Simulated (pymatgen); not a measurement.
# The Debye–Waller factor in a powder pattern: AlAg₂

AlAg₂ (space group Cmcm, No. 63), with a = 8.711 Å, b = 4.940 Å and c = 4.585 Å (computed by DFT). The lines were computed for X-rays of 0.4959 Å by kinematic theory, once with the atoms at rest and then with B factors that average 1.81 Å², 3.62 Å² and 7.24 Å². Each pattern is scaled to its strongest line; the right panel compares each line with its height for atoms at rest, relative to the line at the lowest angle.

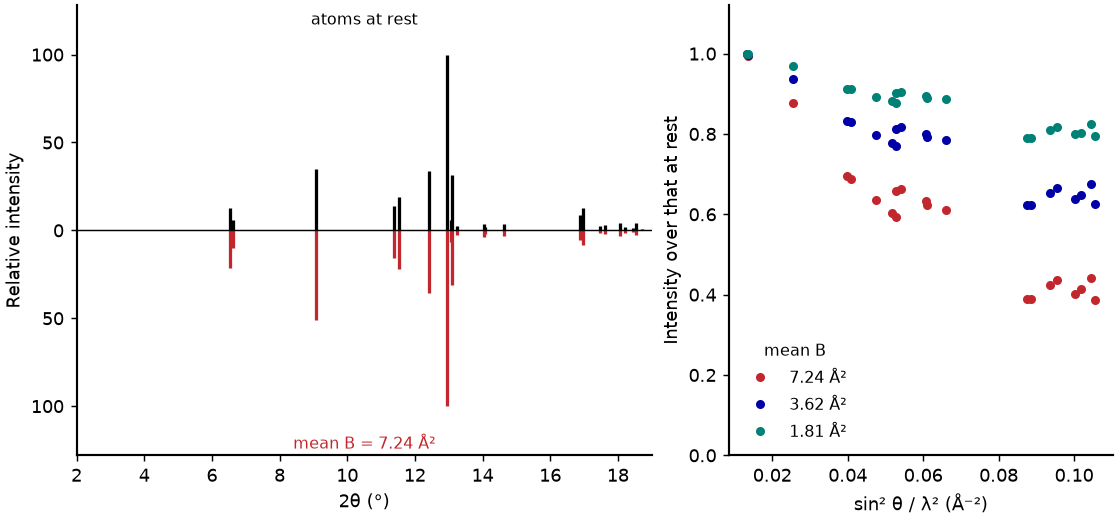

Thermal motion leaves every line where it is and weakens it by exp(−2B sin² θ/λ²), the more the higher the angle. (421) at 18.55°, the line at the highest angle that all runs share, keeps 39 % of its intensity when B averages 7.24 Å², measured against (200) at 6.53°. The formula with that mean B gives 26 %. The difference comes from the atoms' unlike B factors, which weigh differently in each line. The run says nothing on whether this crystal structure is the stable one.

Measured cost of the runs behind these results (pymatgen, X-ray powder pattern, AlAg2): 4 runs, 1.5 s each, on 1 thread of Arm Neoverse V1, shared host.
